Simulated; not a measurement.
## Geometry relaxation, with input and output: ScCu

- system: ScCu (2 atoms in the cell)
- method: DFT PBE, scalar-relativistic, plane waves, PAW, no spin polarisation

The structure derives from an entry of the Crystallography Open Database. Figures and captions count atoms from 1; the log counts them from 0 in places.

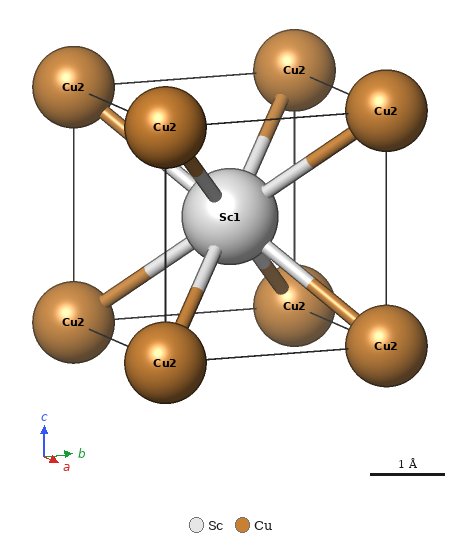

Fig. 1: The starting structure (ball-and-stick view of the cell of the calculation, seen slightly off an axis; atoms are numbered from 1 in the order of the input).

**Input file**
```yaml
crystal:
  lattice:
    - [3.2586757637, 0.0, 0.0]
    - [0.0, 3.2586757637, 0.0]
    - [0.0, 0.0, 3.2586757637]
  atoms:
    - { symbol: Sc, position: [0.5, 0.5, 0.5] }
    - { symbol: Cu, position: [0.0, 0.0, 0.0] }
basis:
  ecutwfc: 420
kpoints:
  mp_grid: { grid: [14, 14, 14] }
hamiltonian:
  xc: pbe
scf:
  occupations: { method: fermi_dirac, width: 0.15 }
output:
  forces: true
  stress: true
  eigenvalues: true
relax:
  adjacent_minimum: "off"
  f_tol: 0.001
  max_steps: 60
  cell: { stress_tol: 0.01 }
```

Hardware: 1 thread of an Arm (aarch64) CPU, shared host.

Launched with:
```bash
dft run input.yaml --threads 1 --pin off --max-ram 2560MiB --backend cpu --events-out ev --progress --plain --runs-dir out
```

**Output**
```
band count auto-derived: 20 (N_el = 30.0; filled up to band 15; 19 by the electrons, moments and atoms)
Engine: dft, aarch64-unknown-linux-gnu
Pseudopotentials: kind: paw
Pseudopotential: Sc, paw, valence charge 11, recommended cutoff 420 eV (normal), Sc.paw
Pseudopotential: Cu, paw, valence charge 19, recommended cutoff 420 eV (normal), Cu.paw
Functional definition: PBE
  parameter kappa = 0.804
  parameter beta = 0.06672455060314922
  exchange = pbe_x(kappa = kappa, mu = beta*pi^2/3)
  correlation = pbe_c(beta = beta)
Crystal: 2 atoms, lattice volume = 34.604 Å³
Basis set: ecut = 420 eV, 691 PW (Γ), exchange–correlation on 48×48×48 points (8 copies of the dense FFT grid, shifted against one another)
Bands: 20, of which v1, the nominal top of the filled ones, is band 15 counted from 1 (14 counted from 0)
Symmetry: 48 space group operations
Space group: Pm-3m (ITA 221), of the structure as read, at distance tolerance 3.3e-5 Å
k-points: 120 of 2744
Non-local potential: Sc, projectors of the file, l = 0: 3, l = 1: 2, l = 2: 3, l = 3: 1
Non-local potential: Cu, projectors of the file, l = 0: 3, l = 1: 2, l = 2: 3, l = 3: 1
PAW form: soft (Blöchl's): semilocal exchange-correlation on the pseudo side does not see the compensation charge
PAW one-centre angular grid: Sc, 590 points (default); XC on 64 Gauss nodes
PAW one-centre angular grid: Cu, 590 points (default); XC on 64 Gauss nodes
Initial density: superposition of atomic densities (neutral atoms: chi_scale 0, normalization atom), corrected by the library's trained network
Initial wavefunctions: pseudopotential atomic-orbital guess
Functional: x = pbe(κ = 0.804, μ = 0.2195149727645171), c = pbe(β = 0.06672455060314922)
SCF iter   1: F=—  HF=-8761.608593 eV  |F-HF|=—  |Δ(HF+E_count)|=         —  Δρ=2.49e-3  dr2=1.48e-3  ethr=1.77e-3  ⟨swp⟩=3.3  Hψ=9028  notcnv=0
preconditioner: auto → none  [metal: Δε(μ)=0.013 eV  Ē_g=5.366 eV  σ=0.150 eV  W_gap=0.02  n_scr=6 (ndim 8)  ℏωp=23.6 eV  f_vac=0.000  D(μ)=1.57/eV (n_scr^D=18)  sad-step TF]
SCF iter   2: F=—  HF=-8761.608537 eV  |F-HF|=—  |Δ(HF+E_count)|=   5.60e-5  Δρ=1.06e-3  dr2=3.51e-4  ethr=4.92e-6  ⟨swp⟩=2.0  Hψ=4596  notcnv=0
SCF iter   3: F=—  HF=-8761.608511 eV  |F-HF|=—  |Δ(HF+E_count)|=   2.52e-5  Δρ=4.22e-4  dr2=4.20e-5  ethr=1.17e-6  ⟨swp⟩=2.3  Hψ=3725  notcnv=0
SCF iter   4: F=—  HF=-8761.608504 eV  |F-HF|=—  |Δ(HF+E_count)|=   7.20e-6  Δρ=7.22e-5  dr2=9.59e-7  ethr=1.40e-7  ⟨swp⟩=2.0  Hψ=3168  notcnv=0
iter 5 did not close the SCF: its close was put off for the readings that it lacked (scf_convergence_deferred on its scf_iter line)
SCF iter   5: F=-8761.608505 eV  HF=-8761.608505 eV  |F-HF|=1.07e-8  |Δ(HF+E_count)|=   5.16e-7  Δρ=1.13e-5  dr2=1.78e-8  ethr=3.20e-9  ⟨swp⟩=2.2  Hψ=3444  notcnv=0
SCF iter   6: F=-8761.608505 eV  HF=-8761.608505 eV  |F-HF|=3.71e-10  |Δ(HF+E_count)|=   3.41e-9  Δρ=2.93e-6  dr2=1.31e-9  ethr=5.94e-11  ⟨swp⟩=2.5  Hψ=7429  notcnv=0
SCF 1 converged in 6 iterations: F = -8761.608505 eV  dr2 = 1.31e-9
  greatest PAW one-centre occupation: 1.000 electrons in one spin orbital (limit 2), on the Cu atom at site 1 (counted from 0), in its partial waves of l = 0
relax step   1: F+E_penalty+E_count = -8761.60850473 eV  Δ(F+E_penalty+E_count) = +0.000e0 eV  max|allowed force component| = 1.515e-28 eV/Å  Δτ_max = 0.0000 Å  P = +0.200 GPa  Ω = 34.604 Å³  (6 SCF iters, dr2 threshold 1.00e-7 eV, accepted)
Crystal: 2 atoms, lattice volume = 34.730 Å³
Initial density: handed on by an earlier stage of this run
Initial wavefunctions: those handed on with the density
iter 1 solved again at ethr=3.60e-6 eV; its pass at ethr=3.10e-3 eV (dr2=1.08e-3 eV) is discarded
SCF iter   1: F=—  HF=-8761.608652 eV  |F-HF|=—  |Δ(HF+E_count)|=         —  Δρ=1.87e-3  dr2=1.03e-3  ethr=3.60e-6  ⟨swp⟩=1.0  Hψ=9458  notcnv=0
preconditioner: auto → none  [metal: Δε(μ)=0.009 eV  Ē_g=5.366 eV  σ=0.150 eV  W_gap=0.01  n_scr=6 (ndim 8)  ℏωp=23.6 eV  f_vac=0.000  D(μ)=1.58/eV (n_scr^D=18)]
SCF iter   2: F=—  HF=-8761.608522 eV  |F-HF|=—  |Δ(HF+E_count)|=   1.29e-4  Δρ=2.15e-4  dr2=2.43e-5  ethr=3.45e-6  ⟨swp⟩=2.1  Hψ=2869  notcnv=0
SCF iter   3: F=—  HF=-8761.608505 eV  |F-HF|=—  |Δ(HF+E_count)|=   1.71e-5  Δρ=1.66e-4  dr2=1.02e-5  ethr=8.10e-8  ⟨swp⟩=2.7  Hψ=4526  notcnv=0
iter 4 did not close the SCF: its close was put off for the readings that it lacked (scf_convergence_deferred on its scf_iter line)
SCF iter   4: F=-8761.608504 eV  HF=-8761.608504 eV  |F-HF|=6.47e-8  |Δ(HF+E_count)|=   1.27e-6  Δρ=1.95e-5  dr2=4.67e-8  ethr=3.41e-8  ⟨swp⟩=1.8  Hψ=2905  notcnv=0
iter 5 did not close the SCF: its close was put off for the readings that it lacked (scf_convergence_deferred on its scf_iter line)
SCF iter   5: F=-8761.608504 eV  HF=-8761.608504 eV  |F-HF|=3.11e-9  |Δ(HF+E_count)|=   7.01e-8  Δρ=3.14e-6  dr2=2.03e-9  ethr=1.56e-10  ⟨swp⟩=2.0  Hψ=3400  notcnv=0
SCF iter   6: F=-8761.608504 eV  HF=-8761.608504 eV  |F-HF|=3.64e-12  |Δ(HF+E_count)|=  5.44e-10  Δρ=1.61e-7  dr2=4.17e-12  ethr=6.75e-12  ⟨swp⟩=1.9  Hψ=6739  notcnv=0
SCF 2 converged in 6 iterations: F = -8761.608504 eV  dr2 = 4.17e-12
relax step   2: F+E_penalty+E_count = -8761.60850422 eV  Δ(F+E_penalty+E_count) = +5.084e-7 eV  max|allowed force component| = 1.643e-29 eV/Å  Δτ_max = 0.0000 Å  P = -0.119 GPa  Ω = 34.730 Å³  energy of the carried Pulay correction = -3.231e-5 eV  (6 SCF iters, dr2 threshold 1.00e-7 eV, accepted)
Crystal: 2 atoms, lattice volume = 34.683 Å³
iter 1 solved again at ethr=5.01e-7 eV; its pass at ethr=3.10e-3 eV (dr2=1.50e-4 eV) is discarded
SCF iter   1: F=—  HF=-8761.608554 eV  |F-HF|=—  |Δ(HF+E_count)|=         —  Δρ=7.00e-4  dr2=1.44e-4  ethr=5.01e-7  ⟨swp⟩=1.0  Hψ=9451  notcnv=0
preconditioner: auto → none  [metal: Δε(μ)=0.006 eV  Ē_g=5.348 eV  σ=0.150 eV  W_gap=0.01  n_scr=6 (ndim 8)  ℏωp=23.6 eV  f_vac=0.000  D(μ)=1.58/eV (n_scr^D=18)]
SCF iter   2: F=—  HF=-8761.608540 eV  |F-HF|=—  |Δ(HF+E_count)|=   1.44e-5  Δρ=8.01e-5  dr2=3.58e-6  ethr=4.81e-7  ⟨swp⟩=2.1  Hψ=2853  notcnv=0
SCF iter   3: F=—  HF=-8761.608534 eV  |F-HF|=—  |Δ(HF+E_count)|=   5.89e-6  Δρ=6.28e-5  dr2=1.45e-6  ethr=1.19e-8  ⟨swp⟩=2.5  Hψ=4073  notcnv=0
iter 4 did not close the SCF: its close was put off for the readings that it lacked (scf_convergence_deferred on its scf_iter line)
SCF iter   4: F=-8761.608534 eV  HF=-8761.608534 eV  |F-HF|=8.44e-9  |Δ(HF+E_count)|=   1.82e-7  Δρ=7.08e-6  dr2=6.29e-9  ethr=4.84e-9  ⟨swp⟩=1.8  Hψ=2900  notcnv=0
iter 5 did not close the SCF: its close was put off for the readings that it lacked (scf_convergence_deferred on its scf_iter line)
SCF iter   5: F=-8761.608534 eV  HF=-8761.608534 eV  |F-HF|=2.35e-10  |Δ(HF+E_count)|=   9.13e-9  Δρ=8.18e-7  dr2=1.30e-10  ethr=2.10e-11  ⟨swp⟩=2.0  Hψ=3476  notcnv=0
SCF iter   6: F=-8761.608534 eV  HF=-8761.608534 eV  |F-HF|=3.64e-12  |Δ(HF+E_count)|=  4.91e-11  Δρ=5.19e-8  dr2=3.56e-13  ethr=1.00e-12  ⟨swp⟩=1.6  Hψ=6113  notcnv=0
SCF 3 converged in 6 iterations: F = -8761.608534 eV  dr2 = 3.56e-13
relax step   3: F+E_penalty+E_count = -8761.60853377 eV  Δ(F+E_penalty+E_count) = -2.955e-5 eV  max|allowed force component| = 2.939e-29 eV/Å  Δτ_max = 0.0000 Å  P = -0.000 GPa  Ω = 34.683 Å³  energy of the carried Pulay correction = -2.028e-5 eV  (6 SCF iters, dr2 threshold 3.51e-8 eV, accepted)
Initial wavefunctions: pseudopotential atomic-orbital guess (no wavefunctions were taken with the density)
iter 1 solved again at ethr=9.00e-10 eV; its pass at ethr=3.10e-3 eV (dr2=2.70e-7 eV) is discarded
SCF iter   1: F=—  HF=-8761.608558 eV  |F-HF|=—  |Δ(HF+E_count)|=         —  Δρ=4.12e-6  dr2=7.12e-10  ethr=9.00e-10  ⟨swp⟩=4.2  Hψ=17221  notcnv=0
preconditioner: auto → none  [metal: Δε(μ)=0.006 eV  Ē_g=5.355 eV  σ=0.150 eV  W_gap=0.01  n_scr=6 (ndim 8)  ℏωp=23.6 eV  f_vac=0.000  D(μ)=1.58/eV (n_scr^D=18)]
SCF iter   2: F=—  HF=-8761.608553 eV  |F-HF|=—  |Δ(HF+E_count)|=   4.85e-6  Δρ=2.00e-6  dr2=3.53e-10  ethr=2.37e-12  ⟨swp⟩=2.3  Hψ=4393  notcnv=0
SCF iter   3: F=—  HF=-8761.608553 eV  |F-HF|=—  |Δ(HF+E_count)|=  1.64e-10  Δρ=7.38e-7  dr2=2.89e-11  ethr=1.18e-12  ⟨swp⟩=2.5  Hψ=3324  notcnv=0
iter 4 did not close the SCF: its close was put off for the readings that it lacked (scf_convergence_deferred on its scf_iter line)
SCF iter   4: F=-8761.608553 eV  HF=-8761.608553 eV  |F-HF|=1.82e-12  |Δ(HF+E_count)|=  2.73e-11  Δρ=8.62e-8  dr2=6.57e-13  ethr=9.62e-14 (applied; sched 1.00e-12)  ⟨swp⟩=2.7  Hψ=4235  notcnv=0
iter 5 did not close the SCF: its close was put off for the readings that it lacked (scf_convergence_deferred on its scf_iter line)
SCF iter   5: F=-8761.608553 eV  HF=-8761.608553 eV  |F-HF|=1.82e-12  |Δ(HF+E_count)|=    0.00e0  Δρ=2.16e-8  dr2=5.63e-14  ethr=2.67e-15 (applied; sched 1.00e-12)  ⟨swp⟩=2.0  Hψ=3784  notcnv=0
iter 6 did not close the SCF: its close was put off for the readings that it lacked (scf_convergence_deferred on its scf_iter line)
SCF iter   6: F=-8761.608553 eV  HF=-8761.608553 eV  |F-HF|=0.00e0  |Δ(HF+E_count)|=  1.82e-12  Δρ=2.75e-9  dr2=9.09e-16  ethr=2.67e-15 (applied; sched 1.00e-12)  ⟨swp⟩=1.0  Hψ=2400  notcnv=0
iter 7 did not close the SCF: its close was put off for the readings that it lacked (scf_convergence_deferred on its scf_iter line)
SCF iter   7: F=-8761.608553 eV  HF=-8761.608553 eV  |F-HF|=1.82e-12  |Δ(HF+E_count)|=  1.82e-12  Δρ=4.31e-10  dr2=2.75e-17  ethr=2.67e-15 (applied; sched 1.00e-12)  ⟨swp⟩=1.0  Hψ=2400  notcnv=0
SCF iter   8: F=-8761.608553 eV  HF=-8761.608553 eV  |F-HF|=1.82e-12  |Δ(HF+E_count)|=  1.82e-12  Δρ=7.89e-11  dr2=1.06e-18  ethr=1.00e-12  ⟨swp⟩=1.8  Hψ=5382  notcnv=0
SCF 4 converged in 8 iterations: F = -8761.608553 eV  dr2 = 1.06e-18
relax step   4: F+E_penalty+E_count = -8761.60855273 eV  Δ(F+E_penalty+E_count) = -1.896e-5 eV  max|allowed force component| = 1.499e-29 eV/Å  Δτ_max = 0.0000 Å  P = -0.001 GPa  Ω = 34.683 Å³  stress off target by 7.91e-4 GPa  SCF on the basis re-selected at this cell (its energy is not comparable with the rows above)  (8 SCF iters)
```

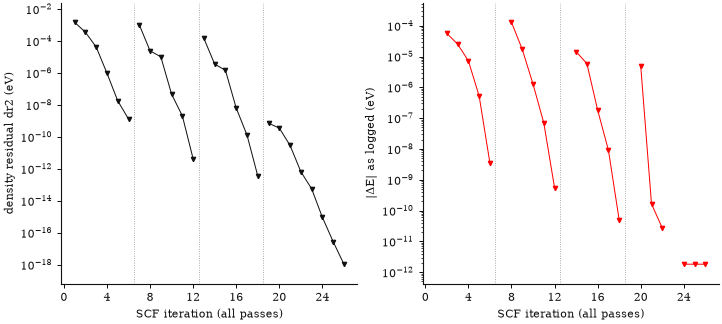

Fig. 2: Convergence of the self-consistent field: density residual dr2 and size of the energy change against the SCF iteration. The dotted lines part the SCF passes of the relaxation: geometry steps, rejected trials and re-solves on a re-selected basis. The passes take 6, 6, 6 and 8 iterations.

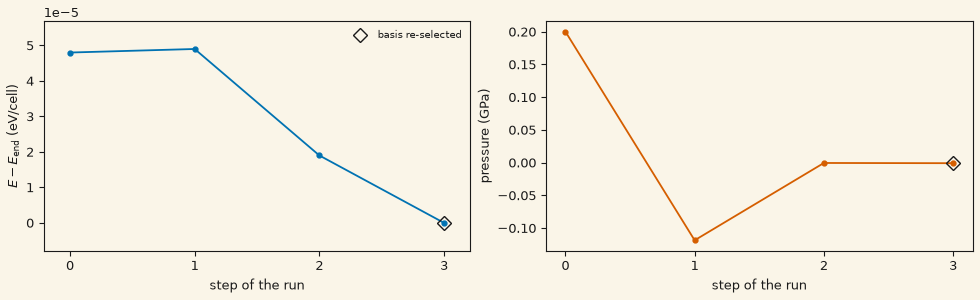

Fig. 3: Progress of the relaxation, step by step (the first geometry is step 0 here and step 1 in the log). After 2 geometry steps the energy has fallen by next to nothing (0.0 meV per cell of the calculation). All forces vanish by symmetry, so only the cell relaxes. Pressure: 0.20 GPa at the start and 0.00 GPa at the end. The atoms keep their places relative to the cell (all moves are under 0.005 Å). Cell: a = b = c 3.259 → 3.261 Å (+0.1 %). Volume +0.2 %. The space group stays Pm-3m (No. 221). A last SCF at the same geometry on a re-selected plane-wave basis shifts the energy by next to nothing (0.0 meV per cell of the calculation).

```
basis re-selected at this cell: Δ(F+E_penalty+E_count) = -1.896e-5 eV, ΔP = -0.000 GPa vs the last step (what re-selecting the basis moved, of the pressure what is left beyond the Pulay correction that the steps carried, after the strain that the cell walked since its last selection, with what the two solves' SCF thresholds leave and, on support functions, any second-order correction that the steps lacked; it is no measure of the basis error at this ecutwfc). This SCF's stress stands 7.91e-4 GPa from its target on what of the cell is left free (relax.cell.stress_tol is 1.00e-2 GPa) and its largest allowed force component is 1.50e-29 eV/Å (relax.f_tol is 1.00e-3 eV/Å): within both
SCF converged after 8 iterations
Free energy (F): -8761.608553 eV
Harris-Foulkes:  -8761.608553 eV  (|F-HF|=1.82e-12)
Internal energy: -8761.486818 eV  (E = F + TS)
E sigma→0 (E₀):  -8761.547685 eV
Entropy (-TS):   -0.121735 eV (-60.868 meV/atom)
Fermi energy:    12.541236 eV
--- Per-component energies (eV) ---
  E_band       = -581.583327
  E_kinetic    = 560.703590
  E_local      = -5639.215831  (includes V_loc(G=0)·N_el)
  E_nonlocal   = 467.200494
  E_hartree    = 2418.001928
  E_xc         = -194.389588
  E_vxc        = -245.348807  (∫ρ·V_xc dr)
  E_paw        = -2614.465078  (= ΣΔE_a)
  E_vpaw       = -560.926885  (= ΣTr[D̂ρ^β])
  E_aug_tail   = 0.000257  (compensation charges beyond the density's cutoff)
  E_ewald      = -3759.322589
  E_smearing   = -0.121735  (= −TS)
  E_closure    = 0.000000  (closes the sum)
  Σ components = -8761.608553   (vs F -8761.608553, Δ=0.00e0)
--- Forces (eV/Å), atoms counted from 1 ---
  atom   1  Sc    -0.00000000     0.00000000     0.00000000
  atom   2  Cu     0.00000000    -0.00000000    -0.00000000
  max |Σ_I F_I| component: 2.89e-29 eV/Å
--- Stress (GPa, compression-positive) ---
       -0.000791      -0.000000      -0.000000
       -0.000000      -0.000791       0.000000
       -0.000000       0.000000      -0.000791
  P = ⅓ Tr σ = -0.0008 GPa (-0.008 kbar)
--- Band table (eV; the first three rows and the last of 120) ---
  k-point 0: bands = ["-100.4063", "-57.7617", "-57.7617", "-57.7617", "-37.1209", "-15.6372", "-15.6372", "-15.6372", "5.4921", "8.7745", "8.7745", "9.6197", "9.6197", "9.6197", "13.1134", "13.1134", "15.7294", "15.7294", "15.7294", "19.2933"]
  k-point 1: bands = ["-100.4063", "-57.7618", "-57.7617", "-57.7617", "-37.1198", "-15.6487", "-15.6363", "-15.6363", "5.5749", "8.7929", "8.7970", "9.6139", "9.6139", "9.6245", "13.1040", "13.1092", "15.5873", "15.5873", "15.7250", "18.8975"]
  k-point 2: bands = ["-100.4063", "-57.7622", "-57.7617", "-57.7617", "-37.1169", "-15.6809", "-15.6336", "-15.6336", "5.8198", "8.8452", "8.8597", "9.5977", "9.5977", "9.6379", "13.0608", "13.0769", "15.2487", "15.2487", "15.7128", "18.0517"]
  k-point 119: bands = ["-100.4061", "-57.7637", "-57.7637", "-57.7637", "-37.0600", "-15.8052", "-15.8052", "-15.8052", "9.1522", "9.1522", "9.1522", "9.9667", "9.9667", "11.1452", "11.1452", "11.1452", "15.6226", "16.4521", "16.4521", "18.7842"]
--- Relaxed structure (3 steps of the walk, 3 accepted, 1 SCFs on fresh bases) ---
  F+E_penalty+E_count = -8761.60855273 eV   max|allowed force component| = 1.499e-29 eV/Å   (the final SCF, on the basis selected at the relaxed cell)
  cell:  # Å, volume = 34.6831 Å³
    - [3.2611624944624116, 1.2839532962581572e-34, 1.6049416203226967e-35]
    - [1.2839532962581572e-34, 3.2611624944624116, 1.6049416203226965e-35]
    - [0.0, 8.024708101613482e-36, 3.2611624944624116]
  atoms:
    - { symbol: Sc, position: [0.49999999999999994, 0.49999999999999994, 0.49999999999999994] }
    - { symbol: Cu, position: [2.9550806585528497e-35, 2.955080658592716e-35, -6.434446986835036e-86] }
```

**Trajectory as extended XYZ (Å, eV, eV/Å), 4 frames, from step=1 to step=4**
```
2
Lattice="3.2587 0.0000 0.0000 0.0000 3.2587 0.0000 0.0000 0.0000 3.2587" Properties=species:S:1:pos:R:3:forces:R:3 step=1 energy=-8761.60851 pressure_GPa=0.20
Sc    1.6293    1.6293    1.6293    0.0000   0.0000   0.0000
Cu    0.0000    0.0000    0.0000    0.0000   0.0000   0.0000
2
Lattice="3.2626 0.0000 0.0000 0.0000 3.2626 0.0000 0.0000 0.0000 3.2626" Properties=species:S:1:pos:R:3:forces:R:3 step=2 energy=-8761.60850 pressure_GPa=-0.12
Sc    1.6313    1.6313    1.6313    0.0000   0.0000   0.0000
Cu    0.0000    0.0000    0.0000    0.0000   0.0000   0.0000
2
Lattice="3.2612 0.0000 0.0000 0.0000 3.2612 0.0000 0.0000 0.0000 3.2612" Properties=species:S:1:pos:R:3:forces:R:3 step=3 energy=-8761.60853 pressure_GPa=-0.00
Sc    1.6306    1.6306    1.6306    0.0000   0.0000   0.0000
Cu    0.0000    0.0000    0.0000    0.0000   0.0000   0.0000
2
Lattice="3.2612 0.0000 0.0000 0.0000 3.2612 0.0000 0.0000 0.0000 3.2612" Properties=species:S:1:pos:R:3:forces:R:3 step=4 energy=-8761.60855 pressure_GPa=-0.00
Sc    1.6306    1.6306    1.6306    0.0000   0.0000   0.0000
Cu    0.0000    0.0000    0.0000    0.0000   0.0000   0.0000
```

**Key numbers**

```csv
quantity,value
outcome,converged
space group (tolerance 0.01 Å),Pm-3m (221)
electrons treated,30
free energy,−8761.6086 eV
Fermi energy,12.541 eV
gap on the k-point mesh,none (metallic)
pressure,0.00 GPa
final volume,34.68 Å³
largest force (length of the vector) at the end,under 0.001 eV/Å
final cell,"a = 3.261 Å, b = 3.261 Å, c = 3.261 Å, α = 90.00°, β = 90.00°, γ = 90.00°"
wall time,23 s
peak memory,0.37 GiB
```

**Remarks**

Results for this metal are sensitive to the k-point mesh.
